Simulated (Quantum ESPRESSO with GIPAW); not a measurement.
# ¹⁹F powder pattern of TlF at rest

TlF (space group I4/mmm, No. 139). GIPAW with PBEsol, as programmed for Quantum ESPRESSO, gave the shielding tensors, after the atoms had been relaxed in the given cell. The plot shows what the F site would give in a powder that doesn't spin, from the shielding tensor alone; couplings to other nuclei are left out, and 1.0 ppm of broadening is added. No reference line is used, so all values count from the isotropic shift.

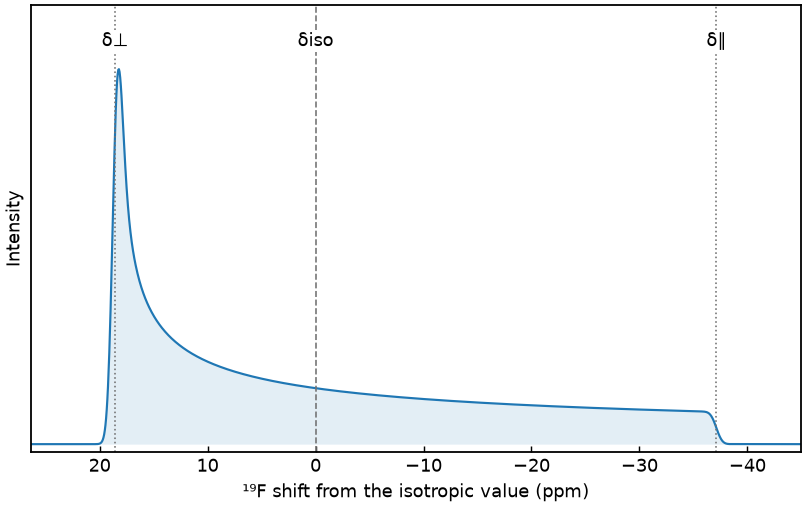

Each F atom has six Tl at 2.69 to 3.06 Å. Two of the three principal shifts coincide, so the pattern has one high edge at δ⊥ = 18.6 ppm, where the field lies across the unique axis, and runs out at δ∥ = −37.1 ppm, where it lies along it. Far more crystallites have the axis across the field than along it, which is why the edge at δ⊥ is the high one. The span is 55.7 ppm and the skew 1.00. Fast spinning at the magic angle would gather all this into one line at zero, the mean of the three. Spin–orbit coupling, which Tl would call for, is left out. NMR of TlF has been measured on another structure (Pbcm).

Values given without a source come from calculations.

Measured cost of this study's runs, whether or not they are used above (PBEsol, TlF, 2 atoms, k-mesh 13×13×13, cutoff 55 Ry), all on 4 MPI ranks of Arm Neoverse V2, shared host:

| program | run | wall time |
| --- | --- | --- |
| Quantum ESPRESSO's pw.x | SCF | 29 s |
| Quantum ESPRESSO's gipaw.x | NMR shieldings | 8.4 min |

Each time is that of one step. Some steps read the files of earlier runs, which need not all be listed here.

[This study's Quantum ESPRESSO runs used a patched development version (8.0dev).]
